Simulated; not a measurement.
Molecular dynamics, with input and output: CH7BO2Si (part 1 of 2)

- system: CH7BO2Si, SMILES OCOB[SiH3]
- method: RKS BLYP-d4/def2-SVP

The geometry comes from this level: PBE0-D4/def2-TZVP. Figures and captions count atoms from 1; the log counts them from 0 in places.

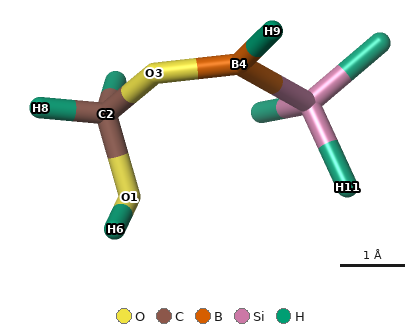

**Figure 1.** The input geometry (stick view, seen at a tilt; atoms are numbered from 1 in the order of the input). Bond lengths as drawn: B–H 1.20 Å, B–O 1.35 Å, B–Si 2.03 Å, C–H 1.09 Å, C–O 1.38 to 1.42 Å, H–O 0.96 Å and H–Si 1.49 Å.

Input file:
```yaml
crystal:
  periodic: [false, false, false]
  atoms:
    - {symbol: O, position_ang: [-1.345025, 0.796669, 0.901621]}
    - {symbol: C, position_ang: [-1.533362, 0.164689, -0.315153]}
    - {symbol: O, position_ang: [-0.529557, 0.511812, -1.256921]}
    - {symbol: B, position_ang: [0.770090, 0.218503, -1.032412]}
    - {symbol: Si, position_ang: [1.498866, -0.731668, 0.612131]}
    - {symbol: H, position_ang: [-1.494631, 1.740659, 0.790378]}
    - {symbol: H, position_ang: [-1.502230, -0.908013, -0.115689]}
    - {symbol: H, position_ang: [-2.483308, 0.435146, -0.784190]}
    - {symbol: H, position_ang: [1.517898, 0.600650, -1.891251]}
    - {symbol: H, position_ang: [0.516680, -1.592153, 1.328876]}
    - {symbol: H, position_ang: [2.002997, 0.293897, 1.569596]}
    - {symbol: H, position_ang: [2.658685, -1.585391, 0.226913]}
basis:
  gaussian: {orbitals: def2-SVP}
hamiltonian: {xc: {name: BLYP}, dispersion: d4}
md: {timestep: 0.5 fs, n_steps: 50, ensemble: nvt_langevin, temperature: 1000, initial_velocities: maxwell_boltzmann, friction: 0.01, seed: 957}
```

Run on 4 threads of Arm Neoverse V2, 23 GiB of memory available, shared host.

Launched with:
```bash
dft run in.yaml --threads 4 --pin off --events-out ev --progress --plain --max-ram 10444MiB
```

Log:
```
Functional definition: BLYP
  name "BLYP"
  cite "Becke, Phys. Rev. A 38, 3098 (1988) doi:10.1103/PhysRevA.38.3098"
  cite "Lee, Yang & Parr, Phys. Rev. B 37, 785 (1988) doi:10.1103/PhysRevB.37.785"
  parameter beta = 0.0042
  parameter a = 0.04918
  parameter b = 0.132
  parameter c = 0.2533
  parameter d = 0.349
  exchange = b88_x(beta = beta)
  correlation = lyp_c(a = a, b = b, c = c, d = d)
1200 factors; their error is unknown
mean field evaluation 1: about -13783.3064 eV, gradient 5.8e1 eV
mean field evaluation 2: about -13765.4784 eV, gradient 1.1e2 eV
mean field evaluation 4: about -13790.0974 eV, gradient 9.5e0 eV
mean field evaluation 8: about -13790.2576 eV, gradient 1.6e-1 eV
mean field evaluation 16: about -13790.1925 eV, gradient 7.2e-5 eV
mean field -13790.19251721 eV, -506.7802276791 hartree, gradient 1.3e-5 eV, S^2 0.000000; 0 other end points of the search recorded, 0 dependent functions left out
the calculation of the forces begins
reference -13790.19287100 eV, -506.7802406808 hartree; 24, 24 occupied and 85, 85 virtual orbitals, 1200 factors
md step     0: t =     0.00 fs  T =   916.7 K  F+E_penalty+E_count = -13790.70477256 eV  E_kin = 1.421860 eV  (28 SCF iters)
these checks for a lower state are left out or cut short: starts, cluster_reference, orbital_swaps, neighbouring_geometries, increment
1200 factors; their error is unknown
mean field -13790.18867425 eV, -506.7800864532 hartree, gradient 1.2e-5 eV, S^2 0.000000; 0 other end points of the search recorded, 0 dependent functions left out
the calculation of the forces begins
reference -13790.18902964 eV, -506.7800995133 hartree; 24, 24 occupied and 85, 85 virtual orbitals, 1200 factors
md step     1: t =     0.50 fs  T =   890.0 K  F+E_penalty+E_count = -13790.70153552 eV  E_kin = 1.380538 eV  (30 SCF iters, 3 dispersion substeps)
[... from here on the SCF iterations and repeated set-up lines of each step are left out, up to the last step ...]
md step     2: t =     1.00 fs  T =   831.2 K  F+E_penalty+E_count = -13790.63584898 eV  E_kin = 1.289248 eV  (30 SCF iters, 3 dispersion substeps)
md step     3: t =     1.50 fs  T =   788.1 K  F+E_penalty+E_count = -13790.51902932 eV  E_kin = 1.222492 eV  (30 SCF iters, 3 dispersion substeps)
md step     4: t =     2.00 fs  T =   677.7 K  F+E_penalty+E_count = -13790.37513133 eV  E_kin = 1.051251 eV  (30 SCF iters, 3 dispersion substeps)
md step     5: t =     2.50 fs  T =   604.5 K  F+E_penalty+E_count = -13790.22794737 eV  E_kin = 0.937685 eV  (31 SCF iters, 3 dispersion substeps)
md step     6: t =     3.00 fs  T =   487.9 K  F+E_penalty+E_count = -13790.10104026 eV  E_kin = 0.756743 eV  (31 SCF iters, 3 dispersion substeps)
md step     7: t =     3.50 fs  T =   450.9 K  F+E_penalty+E_count = -13790.01044610 eV  E_kin = 0.699406 eV  (30 SCF iters, 3 dispersion substeps)
md step     8: t =     4.00 fs  T =   420.5 K  F+E_penalty+E_count = -13789.96013932 eV  E_kin = 0.652247 eV  (31 SCF iters, 3 dispersion substeps)
md step     9: t =     4.50 fs  T =   437.4 K  F+E_penalty+E_count = -13789.95119588 eV  E_kin = 0.678424 eV  (31 SCF iters, 3 dispersion substeps)
md step    10: t =     5.00 fs  T =   468.2 K  F+E_penalty+E_count = -13789.97074279 eV  E_kin = 0.726253 eV  (31 SCF iters, 3 dispersion substeps)
md step    11: t =     5.50 fs  T =   496.2 K  F+E_penalty+E_count = -13789.99501528 eV  E_kin = 0.769598 eV  (31 SCF iters, 3 dispersion substeps)
md step    12: t =     6.00 fs  T =   499.5 K  F+E_penalty+E_count = -13790.00234524 eV  E_kin = 0.774815 eV  (31 SCF iters, 3 dispersion substeps)
md step    13: t =     6.50 fs  T =   482.1 K  F+E_penalty+E_count = -13789.97631114 eV  E_kin = 0.747748 eV  (31 SCF iters, 3 dispersion substeps)
md step    14: t =     7.00 fs  T =   492.9 K  F+E_penalty+E_count = -13789.92066622 eV  E_kin = 0.764542 eV  (31 SCF iters, 3 dispersion substeps)
md step    15: t =     7.50 fs  T =   440.8 K  F+E_penalty+E_count = -13789.85848705 eV  E_kin = 0.683676 eV  (30 SCF iters, 3 dispersion substeps)
md step    16: t =     8.00 fs  T =   430.0 K  F+E_penalty+E_count = -13789.82185381 eV  E_kin = 0.666996 eV  (30 SCF iters, 3 dispersion substeps)
md step    17: t =     8.50 fs  T =   433.8 K  F+E_penalty+E_count = -13789.82976346 eV  E_kin = 0.672815 eV  (30 SCF iters, 3 dispersion substeps)
md step    18: t =     9.00 fs  T =   440.8 K  F+E_penalty+E_count = -13789.87482957 eV  E_kin = 0.683788 eV  (28 SCF iters, 3 dispersion substeps)
md step    19: t =     9.50 fs  T =   436.5 K  F+E_penalty+E_count = -13789.94011057 eV  E_kin = 0.677039 eV  (31 SCF iters, 3 dispersion substeps)
md step    20: t =    10.00 fs  T =   522.8 K  F+E_penalty+E_count = -13790.01128386 eV  E_kin = 0.810931 eV  (31 SCF iters, 3 dispersion substeps)
md step    21: t =    10.50 fs  T =   559.0 K  F+E_penalty+E_count = -13790.06871648 eV  E_kin = 0.867065 eV  (31 SCF iters, 3 dispersion substeps)
md step    22: t =    11.00 fs  T =   583.1 K  F+E_penalty+E_count = -13790.09995885 eV  E_kin = 0.904426 eV  (31 SCF iters, 3 dispersion substeps)
md step    23: t =    11.50 fs  T =   610.8 K  F+E_penalty+E_count = -13790.10805411 eV  E_kin = 0.947487 eV  (31 SCF iters, 3 dispersion substeps)
md step    24: t =    12.00 fs  T =   615.6 K  F+E_penalty+E_count = -13790.10725517 eV  E_kin = 0.954880 eV  (31 SCF iters, 3 dispersion substeps)
md step    25: t =    12.50 fs  T =   584.4 K  F+E_penalty+E_count = -13790.10481602 eV  E_kin = 0.906400 eV  (31 SCF iters, 3 dispersion substeps)
md step    26: t =    13.00 fs  T =   610.0 K  F+E_penalty+E_count = -13790.09993886 eV  E_kin = 0.946163 eV  (31 SCF iters, 3 dispersion substeps)
md step    27: t =    13.50 fs  T =   559.2 K  F+E_penalty+E_count = -13790.09163906 eV  E_kin = 0.867450 eV  (31 SCF iters, 3 dispersion substeps)
md step    28: t =    14.00 fs  T =   608.0 K  F+E_penalty+E_count = -13790.08098723 eV  E_kin = 0.943092 eV  (31 SCF iters, 3 dispersion substeps)
md step    29: t =    14.50 fs  T =   636.8 K  F+E_penalty+E_count = -13790.06561236 eV  E_kin = 0.987766 eV  (31 SCF iters, 3 dispersion substeps)
md step    30: t =    15.00 fs  T =   612.2 K  F+E_penalty+E_count = -13790.04075690 eV  E_kin = 0.949598 eV  (31 SCF iters, 3 dispersion substeps)
md step    31: t =    15.50 fs  T =   615.2 K  F+E_penalty+E_count = -13790.00278865 eV  E_kin = 0.954283 eV  (31 SCF iters, 3 dispersion substeps)
md step    32: t =    16.00 fs  T =   577.5 K  F+E_penalty+E_count = -13789.96401134 eV  E_kin = 0.895775 eV  (31 SCF iters, 3 dispersion substeps)
md step    33: t =    16.50 fs  T =   567.1 K  F+E_penalty+E_count = -13789.94272903 eV  E_kin = 0.879681 eV  (31 SCF iters, 3 dispersion substeps)
md step    34: t =    17.00 fs  T =   591.4 K  F+E_penalty+E_count = -13789.94569056 eV  E_kin = 0.917266 eV  (31 SCF iters, 3 dispersion substeps)
md step    35: t =    17.50 fs  T =   638.3 K  F+E_penalty+E_count = -13789.97116880 eV  E_kin = 0.990027 eV  (31 SCF iters, 3 dispersion substeps)
md step    36: t =    18.00 fs  T =   642.8 K  F+E_penalty+E_count = -13789.99661665 eV  E_kin = 0.997122 eV  (31 SCF iters, 3 dispersion substeps)
md step    37: t =    18.50 fs  T =   647.4 K  F+E_penalty+E_count = -13789.99948735 eV  E_kin = 1.004136 eV  (29 SCF iters, 3 dispersion substeps)
md step    38: t =    19.00 fs  T =   623.6 K  F+E_penalty+E_count = -13789.96753855 eV  E_kin = 0.967214 eV  (31 SCF iters, 3 dispersion substeps)
md step    39: t =    19.50 fs  T =   583.3 K  F+E_penalty+E_count = -13789.90018935 eV  E_kin = 0.904719 eV  (31 SCF iters, 3 dispersion substeps)
md step    40: t =    20.00 fs  T =   526.3 K  F+E_penalty+E_count = -13789.81455763 eV  E_kin = 0.816349 eV  (31 SCF iters, 3 dispersion substeps)
md step    41: t =    20.50 fs  T =   498.4 K  F+E_penalty+E_count = -13789.73956890 eV  E_kin = 0.773063 eV  (31 SCF iters, 3 dispersion substeps)
md step    42: t =    21.00 fs  T =   476.3 K  F+E_penalty+E_count = -13789.69802022 eV  E_kin = 0.738793 eV  (31 SCF iters, 3 dispersion substeps)
md step    43: t =    21.50 fs  T =   482.4 K  F+E_penalty+E_count = -13789.70053698 eV  E_kin = 0.748197 eV  (31 SCF iters, 3 dispersion substeps)
md step    44: t =    22.00 fs  T =   498.7 K  F+E_penalty+E_count = -13789.74003354 eV  E_kin = 0.773592 eV  (31 SCF iters, 3 dispersion substeps)
md step    45: t =    22.50 fs  T =   526.2 K  F+E_penalty+E_count = -13789.80120908 eV  E_kin = 0.816162 eV  (31 SCF iters, 3 dispersion substeps)
md step    46: t =    23.00 fs  T =   585.3 K  F+E_penalty+E_count = -13789.85870448 eV  E_kin = 0.907850 eV  (31 SCF iters, 3 dispersion substeps)
md step    47: t =    23.50 fs  T =   586.0 K  F+E_penalty+E_count = -13789.89385222 eV  E_kin = 0.908966 eV  (31 SCF iters, 3 dispersion substeps)
md step    48: t =    24.00 fs  T =   585.3 K  F+E_penalty+E_count = -13789.90335474 eV  E_kin = 0.907898 eV  (30 SCF iters, 3 dispersion substeps)
md step    49: t =    24.50 fs  T =   545.6 K  F+E_penalty+E_count = -13789.88931967 eV  E_kin = 0.846296 eV  (31 SCF iters, 3 dispersion substeps)
these checks for a lower state are left out or cut short: starts, cluster_reference, orbital_swaps, neighbouring_geometries, increment
1200 factors; their error is unknown
mean field -13789.32976308 eV, -506.7485220498 hartree, gradient 1.9e-5 eV, S^2 0.000000; 0 other end points of the search recorded, 0 dependent functions left out
the calculation of the forces begins
reference -13789.33011642 eV, -506.7485350350 hartree; 24, 24 occupied and 85, 85 virtual orbitals, 1200 factors
1200 factors; their error is unknown
mean field evaluation 416: about -13789.3892 eV, gradient 1.2e0 eV
mean field -13789.32976308 eV, -506.7485220498 hartree, gradient 1.9e-5 eV, S^2 0.000000; 1 other end points of the search recorded, 0 dependent functions left out
the calculation of the forces begins
reference -13789.33011642 eV, -506.7485350350 hartree; 24, 24 occupied and 85, 85 virtual orbitals, 1200 factors
md step    50: t =    25.00 fs  T =   540.9 K  F+E_penalty+E_count = -13789.85920769 eV  E_kin = 0.838972 eV  (29 SCF iters, 3 dispersion substeps)
```

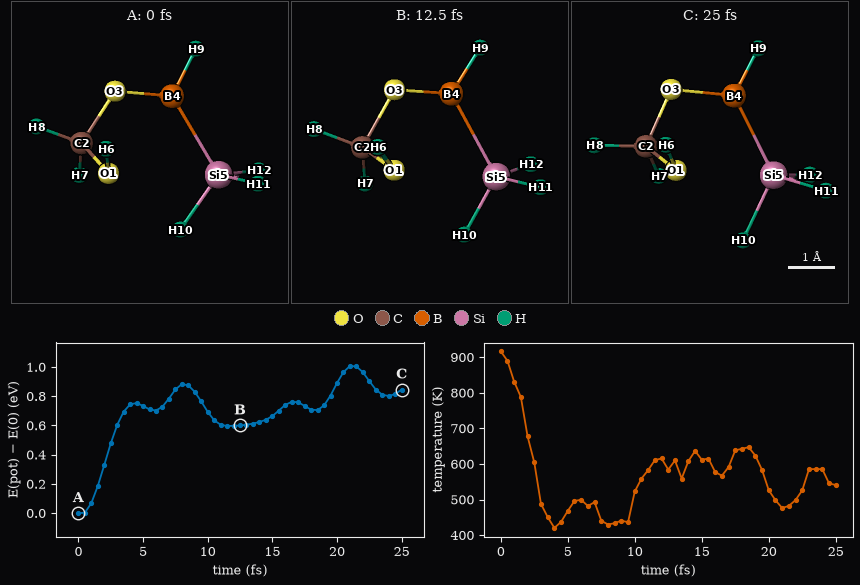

**Figure 2.** Frames of the molecular dynamics (ball-and-stick, seen at a tilt) above the curves, on which the letters mark them. The trajectory kept here has 51 frames over 25 fs. The temperature starts at 917 K, ranges from 421 to 917 K and averages 575 K over the second half. The potential energy ends 0.846 eV above its first value. After an unweighted best fit of the last frame on the first, the root-mean-square displacement is 0.24 Å, and H7 has moved furthest (0.39 Å).

```
Total energy: -13789.85956104 eV, -506.7679917656 hartree
Atom 0 at    -1.085647     0.941202     0.896121 Å, force    -0.026408    -2.844341    -0.013595 eV/Å
Atom 1 at    -1.433282     0.072338    -0.233804 Å, force    -0.885152     0.161937     1.490777 eV/Å
Atom 2 at    -0.667232     0.506907    -1.319549 Å, force     2.396690    -0.493644    -0.301456 eV/Å
Atom 3 at     0.737708     0.252471    -1.068328 Å, force    -2.862457     0.704059    -0.677807 eV/Å
Atom 4 at     1.393112    -0.728612     0.530339 Å, force     1.131971    -0.524557     2.922986 eV/Å
Atom 5 at    -1.359293     1.817098     0.669466 Å, force    -0.527093     1.576514    -0.506322 eV/Å
Atom 6 at    -1.085422    -0.987831     0.007240 Å, force    -0.829107     0.923790     0.319909 eV/Å
Atom 7 at    -2.571102     0.106351    -0.426929 Å, force     1.256250     0.027810    -0.146803 eV/Å
Atom 8 at     1.420461     0.730708    -1.900214 Å, force     0.670452     0.235002    -0.500298 eV/Å
```

Run time: the run behind this (12 atoms in its input) took 45 s of wall time on 4 threads of Arm Neoverse V2. The machine was shared, so the time is rough. The program was a development build.
